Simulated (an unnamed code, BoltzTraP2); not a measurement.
**BP: band edges, effective masses and transport**

How do electrons and holes move in BP? Find the band edges, their curvature and the transport coefficients against doping.

Program: the unnamed code. Level of theory: DFT LDA, scalar-relativistic, plane waves, PAW. Results are calculated unless marked as measured.

## (1) The starting structure

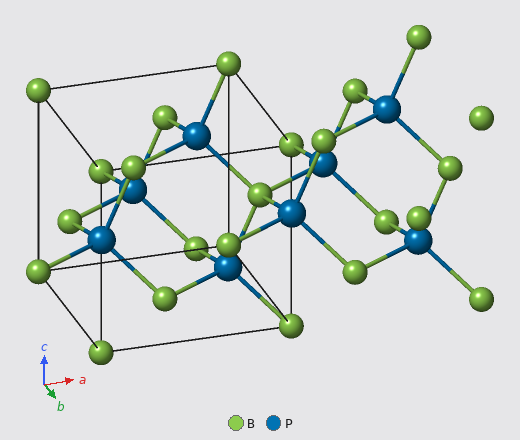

The cell as given, from a free direction (boron green, phosphorus blue). 2×1×1 cells are drawn. This picture shows the conventional cell, with its axes. Bonds to atoms that aren't drawn are left out. Some periodic images of atoms are drawn too.

## (2) A first look on a coarse mesh

A cheap first run: it tells metal from semiconductor and sets the mesh and the occupations of what follows.

input.yaml

```yaml
crystal:
  lattice:
    - [0.0, 2.269, 2.269]
    - [2.269, 0.0, 2.269]
    - [2.269, 2.269, 0.0]
  atoms:
    - { symbol: B, position: [0.0, 0.0, 0.0] }
    - { symbol: P, position: [0.75, 0.75, 0.75] }
kpoints:
  mp_grid: { grid: [6, 6, 6] }
hamiltonian:
  xc: lda
scf:
  occupations: { method: gaussian, width: 0.05 }
output:
  forces: true
  stress: true
  eigenvalues: true
```

Run with:

```bash
$ dft run input.yaml --threads 2 --pin off --max-ram 5120MiB --backend cpu --events-out ev --progress --plain --runs-dir out
```

Numbers of over 12 decimals in the logs are rounded to 6 here.

What it wrote:

```text
Engine: dft, aarch64-unknown-linux-gnu
Pseudopotentials: kind: paw
Pseudopotential: B, paw, valence charge 3, recommended cutoff 420 eV (normal), B.paw
Pseudopotential: P, paw, valence charge 5, recommended cutoff 420 eV (normal), P.paw
Functional definition: SPW92
  exchange = slater_x
  correlation = pw_c
Crystal: 2 atoms, lattice volume = 23.363 Å³
Basis set: ecut = 420 eV, 459 PW (Γ)
Bands: 8, of which v1, the nominal top of the filled ones, is band 4 counted from 1 (3 counted from 0)
Symmetry: 24 space group operations
Space group: F-43m (ITA 216), of the structure as read, at distance tolerance 2.9e-5 Å
k-points: 16 of 216 (time reversal used)
Non-local potential: B, projectors of the file, l = 0: 2, l = 1: 2, l = 2: 1
Non-local potential: P, projectors of the file, l = 0: 2, l = 1: 2, l = 2: 2
PAW form: soft (Blöchl's): semilocal exchange-correlation on the pseudo side does not see the compensation charge
PAW frozen core: B, regenerated for the run's functional, and the local potential with it (the file was generated under x = pbe(κ = 0.804, μ = 0.219515), c = pbe(β = 0.066725))
PAW frozen core: P, regenerated for the run's functional, and the local potential with it (the file was generated under x = pbe(κ = 0.804, μ = 0.219515), c = pbe(β = 0.066725))
PAW one-centre angular grid: B, 110 points (default); XC on 64 Gauss nodes
PAW one-centre angular grid: P, 110 points (default); XC on 64 Gauss nodes
Initial density: superposition of atomic densities (neutral atoms: chi_scale 0, normalization atom), corrected by the library's trained network
Initial wavefunctions: pseudopotential atomic-orbital guess
Functional: x = slater, c = lda
SCF iter   1: F=—  HF=-876.609436 eV  |F-HF|=—  |Δ(HF+E_count)|=         —  Δρ=5.20e-3  dr2=5.15e-3  ethr=1.77e-3  ⟨swp⟩=6.1  Hψ=1175  notcnv=0
preconditioner: auto → none  [insulator: Δε(μ)=1.293 eV  Ē_g=12.703 eV  σ=0.050 eV  W_gap=1.00  n_scr=0 (ndim 8)  ℏωp=21.7 eV  f_vac=0.000  D(μ)=0.00/eV (n_scr^D=0)  ε∞_Penn≈3.9]
SCF iter   2: F=—  HF=-876.608428 eV  |F-HF|=—  |Δ(HF+E_count)|=   1.01e-3  Δρ=2.38e-3  dr2=9.08e-4  ethr=6.44e-5  ⟨swp⟩=2.3  Hψ=310  notcnv=0
SCF iter   3: F=—  HF=-876.608199 eV  |F-HF|=—  |Δ(HF+E_count)|=   2.30e-4  Δρ=1.09e-3  dr2=1.27e-4  ethr=1.14e-5  ⟨swp⟩=2.2  Hψ=183  notcnv=0
SCF iter   4: F=—  HF=-876.608179 eV  |F-HF|=—  |Δ(HF+E_count)|=   1.97e-5  Δρ=2.26e-4  dr2=8.65e-6  ethr=1.59e-6  ⟨swp⟩=1.1  Hψ=131  notcnv=0
SCF iter   5: F=—  HF=-876.608180 eV  |F-HF|=—  |Δ(HF+E_count)|=   6.17e-7  Δρ=2.37e-5  dr2=1.44e-7  ethr=1.08e-7  ⟨swp⟩=2.0  Hψ=187  notcnv=0
SCF iter   6: F=-876.608180 eV  HF=-876.608180 eV  |F-HF|=2.89e-10  |Δ(HF+E_count)|=   3.50e-8  Δρ=1.68e-6  dr2=5.21e-10  ethr=1.25e-9  ⟨swp⟩=6.0  Hψ=681  notcnv=0
SCF 1 converged in 6 iterations: F = -876.608180 eV  dr2 = 5.21e-10
  greatest PAW one-centre occupation: 0.770 electrons in one spin orbital (limit 2), on the P atom at site 1 (counted from 0), in its partial waves of l = 0
SCF converged after 6 iterations
Free energy (F): -876.608180 eV
Harris-Foulkes:  -876.608180 eV  (|F-HF|=2.89e-10)
Internal energy: -876.608180 eV  (E = F + TS)
E sigma→0 (E₀):  -876.608180 eV
Fermi energy:    9.710656 eV
--- Per-component energies (eV) ---
  E_band       = 20.796323
  E_kinetic    = 122.135156
  E_local      = -70.189108  (includes V_loc(G=0)·N_el)
  E_nonlocal   = 46.860857
  E_hartree    = 17.003956
  E_xc         = -94.421369
  E_vxc        = -100.573408  (∫ρ·V_xc dr)
  E_paw        = -612.669339  (= ΣΔE_a)
  E_vpaw       = -11.445070  (= ΣTr[D̂ρ^β])
  E_aug_tail   = -0.000000  (compensation charges beyond the density's cutoff)
  E_ewald      = -285.491518
  E_core_change = 0.163186  (= ΣΔE_core)
  E_smearing   = -0.000000  (= −TS)
  E_closure    = -0.000000  (closes the sum)
  Σ components = -876.608180   (vs F -876.608180, Δ=0.00e0)
--- Forces (eV/Å), atoms counted from 1 ---
  atom   1  B     -0.00000000     0.00000000     0.00000000
  atom   2  P      0.00000000    -0.00000000    -0.00000000
  max |Σ_I F_I| component: 3.33e-16 eV/Å
--- Stress (GPa, compression-positive) ---
       -5.108053       0.000000      -0.000000
        0.000000      -5.108053       0.000000
        0.000000       0.000000      -5.108053
  P = ⅓ Tr σ = -5.1081 GPa (-51.081 kbar)
--- Band table (eV; the first three rows and the last of 16) ---
  k-point 0: bands = ["-6.3364", "9.0616", "9.0616", "9.0616", "12.4351", "12.4351", "12.4351", "16.4115"]
  k-point 1: bands = ["-5.8395", "6.2423", "8.3998", "8.3998", "13.0387", "13.3316", "13.3316", "17.6557"]
  k-point 2: bands = ["-4.4232", "2.3566", "7.6008", "7.6008", "12.9314", "13.8740", "13.8740", "18.9818"]
  k-point 15: bands = ["-1.3064", "0.9470", "3.7549", "3.8689", "12.8327", "13.4082", "18.1014", "18.7152"]
```

Elapsed: 0.42 s, on 2 threads of Arm Neoverse V1, shared host; peak memory 0.24 GiB.

Reading the cycles: dr2 is the Hartree energy of the density residual (eV), the measure of convergence; HF is the Harris–Foulkes estimate of the energy, which meets the free energy F at convergence.

A gap read on the k-mesh alone can miss the band edges.

Numbers from this step:

```
free energy                         : -876.6082 eV
pressure                            : -5.108 GPa
energy per atom                     : -438.3041 eV
volume per atom                     : 11.68 Å³
VBM k                               : 0, 0, 0
CBM k                               : 0, -0.5, -0.5
gap on the ground-state mesh        : 1.298 eV
direct gap on the ground-state mesh : 3.373 eV
```

The cell starts stretched (-5.1 GPa), and the mesh shows a gap of 1.30 eV.

## (3) The cell as tabulated

The cell keeps its given size, so that the results do not carry the functional's error in volume. Symmetry or small forces leave the ions in place.

input.yaml, the sections that differ from step 2:

```yaml
kpoints:
  mp_grid: { grid: [10, 10, 10] }
scf:
  occupations: { method: gaussian, width: 0.02 }
output:
  forces: true
  stress: true
  eigenvalues: true
  populations: true
  write_density: true
  write_potential: true
  elf: true
  volumetric_format: npy
# crystal, hamiltonian: as in step 2
```

What it wrote:

```text
[...]
Crystal: 2 atoms, lattice volume = 23.363 Å³
Basis set: ecut = 420 eV, 459 PW (Γ)
Bands: 8, of which v1, the nominal top of the filled ones, is band 4 counted from 1 (3 counted from 0)
Symmetry: 24 space group operations
[...]
k-points: 47 of 1000 (time reversal used)
[...]
SCF iter   1: F=—  HF=-876.626743 eV  |F-HF|=—  |Δ(HF+E_count)|=         —  Δρ=5.33e-3  dr2=5.44e-3  ethr=1.77e-3  ⟨swp⟩=6.1  Hψ=3526  notcnv=0
[...]
SCF iter   6: F=-876.625534 eV  HF=-876.625534 eV  |F-HF|=4.02e-10  |Δ(HF+E_count)|=   6.95e-8  Δρ=2.49e-6  dr2=1.00e-9  ethr=1.25e-9  ⟨swp⟩=9.4  Hψ=2666  notcnv=0
SCF 1 converged in 6 iterations: F = -876.625534 eV  dr2 = 1.00e-9
[...]
SCF converged after 6 iterations
Free energy (F): -876.625534 eV
[...]
Internal energy: -876.625534 eV  (E = F + TS)
E sigma→0 (E₀):  -876.625534 eV
Fermi energy:    9.648945 eV
[...]
--- Stress (GPa, compression-positive) ---
       -5.226258       0.000000      -0.000000
        0.000000      -5.226258       0.000000
       -0.000000       0.000000      -5.226258
  P = ⅓ Tr σ = -5.2263 GPa (-52.263 kbar)
--- Band table (eV; the first three rows and the last of 47) ---
[...]
--- Löwdin populations: 2 sites ---
  site symbol       q [e]
     0      B      3.6820
     1      P      4.2570
  spilling = 0.007613 (of n_electrons = 8.000000)
```

Run time: 1.1 s. Hardware: 2 threads; peak memory 0.27 GiB; 2 s of CPU time.

Numbers from this step:

```yaml
free_energy: -876.6255 eV
pressure: -5.226 GPa
energy_per_atom: -438.3128 eV
cbm_k: 0, 0.4, 0.4
gap_on_the_ground_state_mesh: 1.187 eV
direct_gap_on_the_ground_state_mesh: 3.376 eV
```

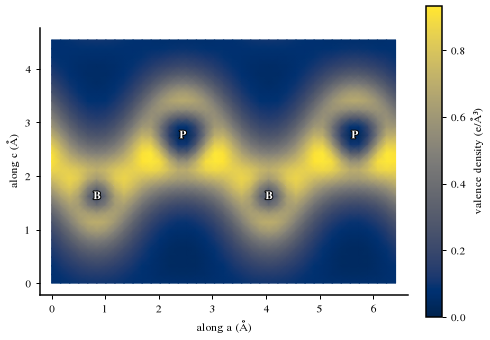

Valence density in the ac plane of a cell with a along [110], b along [-110] and c along [001] of the cube at fractional y = 0.000, with atoms of B and P within 0.2 Å of it. It is the smooth field of the valence electrons, not physical close to the nuclei. The map starts off the cell's origin, so that atoms lie inside it.

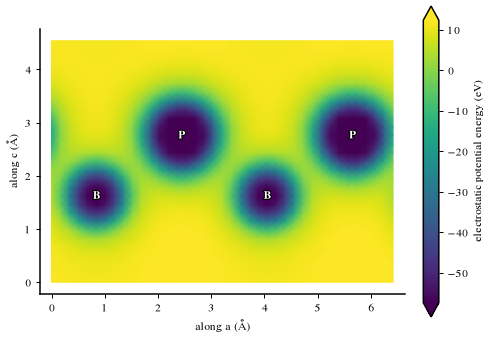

Electrostatic potential energy in the ac plane of a cell with a along [110], b along [-110] and c along [001] of the cube at fractional y = 0.000, with atoms of B and P within 0.2 Å of it. With pseudopotentials it is smooth inside the atoms' cores, unlike the true potential. The map starts off the cell's origin, so that atoms lie inside it.

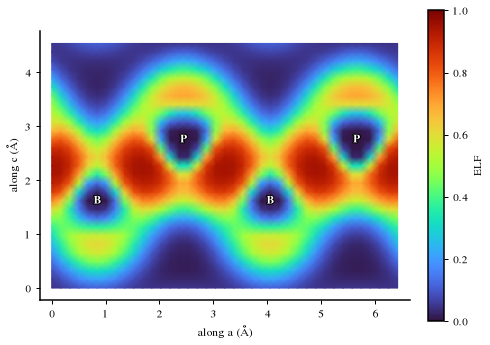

ELF in the ac plane of a cell with a along [110], b along [-110] and c along [001] of the cube at fractional y = 0.000, with atoms of B and P within 0.2 Å of it. It is the smooth field of the valence electrons, not physical close to the nuclei. The map starts off the cell's origin, so that atoms lie inside it.

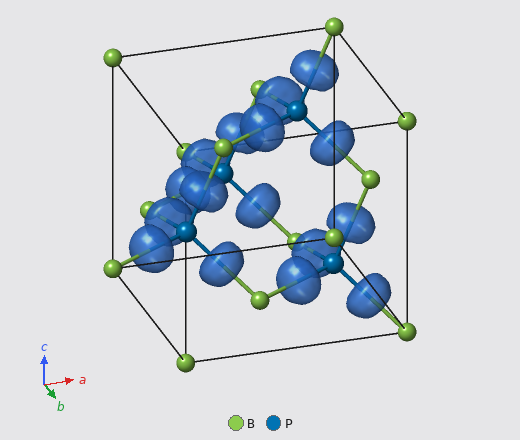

Surface of ELF = 0.85. Bonds to atoms that aren't drawn are left out.

Between step 2 and this run (k-mesh 10×10×10 and smearing width 0.02 eV) the value for the gap on the ground-state mesh moves from 1.30 eV to 1.19 eV.

## (4) Band mesh and path

A mesh of 24×24×24 points at fixed density shows where the extrema lie and feeds the interpolation.

input.yaml, the sections that differ from step 3:

```yaml
kpoints:
  mp_grid: { grid: [10, 10, 10] }
  band_path:
    path:
      - [[0.0, 0.0, 0.0], [-0.5, -0.5, 0.0], [-0.375, -0.375, 0.25]]
      - [[-0.375, 0.0, 0.375], [0.0, 0.0, 0.0], [0.0, 0.0, 0.5], [-0.5, -0.25, 0.25], [-0.5, -0.5, 0.0]]
    npoints: 8
scf:
  occupations: { method: gaussian, width: 0.01 }
  n_extra_bands: 8
output:
  eigenvalues: true
  boltztrap: { nscf_kmesh: [24, 24, 24] }
checkpoint:
  read: start.run
  write: ck
  compress: false
  write_wavefunctions: false
  write_every: 100000
# crystal, hamiltonian: as in step 3
```

What it wrote:

```text
[...]
Crystal: 2 atoms, lattice volume = 23.363 Å³
Basis set: ecut = 420 eV, 459 PW (Γ)
Bands: 12, of which v1, the nominal top of the filled ones, is band 4 counted from 1 (3 counted from 0)
Symmetry: 24 space group operations
[...]
k-points: 47 of 1000 (time reversal used)
[...]
Stability of the state it starts from, as read at its close in the unpolarized treatment: not read negative (Ritz values of 1 − χ₀K, real part plus size of imaginary part, from 0.65 to 2.1, by its mixing steps under the symmetry group of the SCF that read it)
[...]
iter 1 solved again at ethr=1.55e-6 eV; its pass at ethr=3.10e-3 eV (dr2=1.24e-4 eV) is discarded
SCF iter   1: F=—  HF=-876.625533 eV  |F-HF|=—  |Δ(HF+E_count)|=         —  Δρ=2.93e-6  dr2=1.36e-9  ethr=1.55e-6  ⟨swp⟩=3.2  Hψ=6068  notcnv=0
eigensolver tolerance schedule: the retry pair's looser diagonalisation over-reported the residual by 91410.67 of it (diagonalisation noise at an unbounded share of the residual, at the tolerance the schedule requests for it); recorded, not acted on — ethr = c·dr2/N_el stays at c = 1.0e-1
[...]
SCF iter   2: F=—  HF=-876.625534 eV  |F-HF|=—  |Δ(HF+E_count)|=   1.50e-7  Δρ=1.04e-6  dr2=1.47e-10  ethr=1.69e-11  ⟨swp⟩=5.9  Hψ=2525  notcnv=0
SCF iter   3: F=-876.625534 eV  HF=-876.625534 eV  |F-HF|=4.66e-12  |Δ(HF+E_count)|=  2.61e-12  Δρ=4.90e-7  dr2=2.58e-11  ethr=1.84e-12  ⟨swp⟩=1.0  Hψ=1465  notcnv=0
SCF 1 converged in 3 iterations: F = -876.625534 eV  dr2 = 2.58e-11
[...]
NSCF: frozen V_eff on 50 k-points
[...]
SCF converged after 3 iterations
Free energy (F): -876.625534 eV
[...]
Internal energy: -876.625534 eV  (E = F + TS)
E sigma→0 (E₀):  -876.625534 eV
Fermi energy:    9.649030 eV
[...]
--- Band table (eV; the first three rows and the last of 47) ---
  k-point 0: bands = [-6.3400, 9.0554, 9.0554, 9.0554, 12.4317, 12.4317, 12.4317, 16.4057, ... 4 higher]
  k-point 1: bands = [-6.1602, 7.7645, 8.7624, 8.7624, 12.8361, 12.8361, 12.8540, 16.9163, ... 4 higher]
  k-point 2: bands = [-5.6275, 5.4335, 8.2064, 8.2064, 13.0503, 13.5479, 13.5479, 18.0341, ... 4 higher]
  k-point 46: bands = [-1.2641, 1.0461, 3.5165, 3.6783, 13.5905, 14.3669, 17.2449, 17.6257, ... 4 higher]
```

Elapsed: 5.4 s, on 2 threads; peak memory 0.29 GiB; 10 s of CPU time.

The electronic bands at the labelled points (eV, zero at the Fermi level of the run; v1 is the highest filled band, c1 the lowest empty one):

```tsv
point	v3	v2	v1	c1	c2	c3
Γ	-0.59	-0.59	-0.59	2.78	2.78	2.78
X	-9.08	-4.70	-4.70	0.71	0.95	11.35
U	-8.66	-6.84	-4.09	1.49	5.31	9.03
jump to K	-8.66	-6.84	-4.09	1.49	5.31	9.03
Γ	-0.59	-0.59	-0.59	2.78	2.78	2.78
L	-9.60	-2.34	-2.34	3.17	4.08	4.08
W	-8.53	-6.28	-6.08	4.64	6.06	6.56
X	-9.08	-4.70	-4.70	0.71	0.95	11.35
```

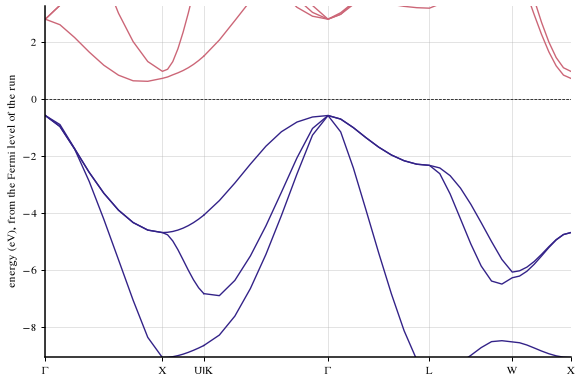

Electronic bands along the path; lines of filled and empty bands in two colours.

The path shows an indirect gap of 1.20 eV (valence top at Γ, conduction bottom between Γ and X). The least direct gap is 3.38 eV.

## (5) Search between mesh points

An extremum need not lie on a mesh point. Small steps around each candidate give slope and curvature, and a Newton step moves towards the true extremum.

input.yaml, the sections that differ from step 4:

```yaml
kpoints:
  mp_grid: { grid: [10, 10, 10] }
output:
  eigenvalues: true
  eigenstates:
    kpoints:
      - [0.0, 0.416666667, 0.416666667]
      - [0.0, 0.434708863, 0.434708863]
      - [0.018042196, 0.416666667, 0.434708863]
      - [0.018042196, 0.434708863, 0.416666667]
      - [0.012757759, 0.429424426, 0.442182185]
      - [-0.012757759, 0.429424426, 0.416666667]
      - [0.012757759, 0.442182185, 0.429424426]
      - [-0.012757759, 0.416666667, 0.429424426]
      - [0.025515518, 0.429424426, 0.429424426]
      - [0.0, 0.403908908, 0.429424426]
      - [0.0, 0.398624471, 0.398624471]
      - [-0.018042196, 0.416666667, 0.398624471]
      - [-0.018042196, 0.398624471, 0.416666667]
      - [-0.012757759, 0.403908908, 0.391151149]
      - [0.012757759, 0.403908908, 0.416666667]
      - [-0.012757759, 0.391151149, 0.403908908]
      - [0.012757759, 0.416666667, 0.403908908]
      - [-0.025515518, 0.403908908, 0.403908908]
      - [0.0, 0.429424426, 0.403908908]
# crystal, hamiltonian, scf, checkpoint: as in step 4
```

What it wrote:

```text
[...]
Crystal: 2 atoms, lattice volume = 23.363 Å³
Basis set: ecut = 420 eV, 459 PW (Γ)
Bands: 12, of which v1, the nominal top of the filled ones, is band 4 counted from 1 (3 counted from 0)
Symmetry: 24 space group operations
[...]
k-points: 47 of 1000 (time reversal used)
[...]
SCF iter   3: F=-876.625534 eV  HF=-876.625534 eV  |F-HF|=4.66e-12  |Δ(HF+E_count)|=  2.61e-12  Δρ=4.90e-7  dr2=2.58e-11  ethr=1.84e-12  ⟨swp⟩=1.0  Hψ=1465  notcnv=0
SCF 1 converged in 3 iterations: F = -876.625534 eV  dr2 = 2.58e-11
[...]
SCF converged after 3 iterations
Free energy (F): -876.625534 eV
[...]
Internal energy: -876.625534 eV  (E = F + TS)
E sigma→0 (E₀):  -876.625534 eV
Fermi energy:    9.649030 eV
[...]
--- Band table (eV; the first three rows and the last of 47) ---
  k-point 0: bands = [-6.3400, 9.0554, 9.0554, 9.0554, 12.4317, 12.4317, 12.4317, 16.4057, ... 4 higher]
  k-point 1: bands = [-6.1602, 7.7645, 8.7624, 8.7624, 12.8361, 12.8361, 12.8540, 16.9163, ... 4 higher]
  k-point 2: bands = [-5.6275, 5.4335, 8.2064, 8.2064, 13.0503, 13.5479, 13.5479, 18.0341, ... 4 higher]
  k-point 46: bands = [-1.2641, 1.0461, 3.5165, 3.6783, 13.5905, 14.3669, 17.2449, 17.6257, ... 4 higher]
```

Run time: 1.2 s. Hardware: 2 threads; peak memory 0.26 GiB.

## (6) Locating the extrema

input.yaml, the sections that differ from step 5:

```yaml
output:
  eigenvalues: true
  eigenstates:
    kpoints:
      - [0.0, 0.41294182, 0.41294182]
      - [0.0, 0.418955885, 0.418955885]
      - [0.006014065, 0.41294182, 0.418955885]
      - [0.006014065, 0.418955885, 0.41294182]
      - [0.004252586, 0.417194406, 0.421446993]
      - [-0.004252586, 0.417194406, 0.41294182]
      - [0.004252586, 0.421446993, 0.417194406]
      - [-0.004252586, 0.41294182, 0.417194406]
      - [0.008505173, 0.417194406, 0.417194406]
      - [0.0, 0.408689234, 0.417194406]
      - [0.0, 0.406927755, 0.406927755]
      - [-0.006014065, 0.41294182, 0.406927755]
      - [-0.006014065, 0.406927755, 0.41294182]
      - [-0.004252586, 0.408689234, 0.404436647]
      - [0.004252586, 0.408689234, 0.41294182]
      - [-0.004252586, 0.404436647, 0.408689234]
      - [0.004252586, 0.41294182, 0.408689234]
      - [-0.008505173, 0.408689234, 0.408689234]
      - [0.0, 0.417194406, 0.408689234]
# crystal, kpoints, hamiltonian, scf, checkpoint: as in step 5
```

What it wrote:

```text
[...]
Crystal: 2 atoms, lattice volume = 23.363 Å³
Basis set: ecut = 420 eV, 459 PW (Γ)
Bands: 12, of which v1, the nominal top of the filled ones, is band 4 counted from 1 (3 counted from 0)
Symmetry: 24 space group operations
[...]
k-points: 47 of 1000 (time reversal used)
[...]
Fermi energy:    9.649030 eV
[...]
--- Band table (eV; the first three rows and the last of 47) ---
  k-point 0: bands = [-6.3400, 9.0554, 9.0554, 9.0554, 12.4317, 12.4317, 12.4317, 16.4057, ... 4 higher]
  k-point 1: bands = [-6.1602, 7.7645, 8.7624, 8.7624, 12.8361, 12.8361, 12.8540, 16.9163, ... 4 higher]
  k-point 2: bands = [-5.6275, 5.4335, 8.2064, 8.2064, 13.0503, 13.5479, 13.5479, 18.0341, ... 4 higher]
  k-point 46: bands = [-1.2641, 1.0461, 3.5165, 3.6783, 13.5905, 14.3669, 17.2449, 17.6257, ... 4 higher]
[key lines of the parts left out:]
SCF converged after 3 iterations
Free energy (F): -876.625534 eV
```

Wall time 1.2 s (2 threads); peak memory 0.26 GiB; 2.3 s of CPU time.

[end of part 1 of 2]

[Launcher and loader lines and one remark on files are left out of these logs.]

[Logs are printed without paths, hosts, clocks, repeated set-up lines and the standing remarks that a program may print on its own settings, such as how far it seeks lower states.]

[Hosts, paths, dates, database ids (printed as entryN), source tags and the programs' standing remarks are cut or masked in the printed files.]
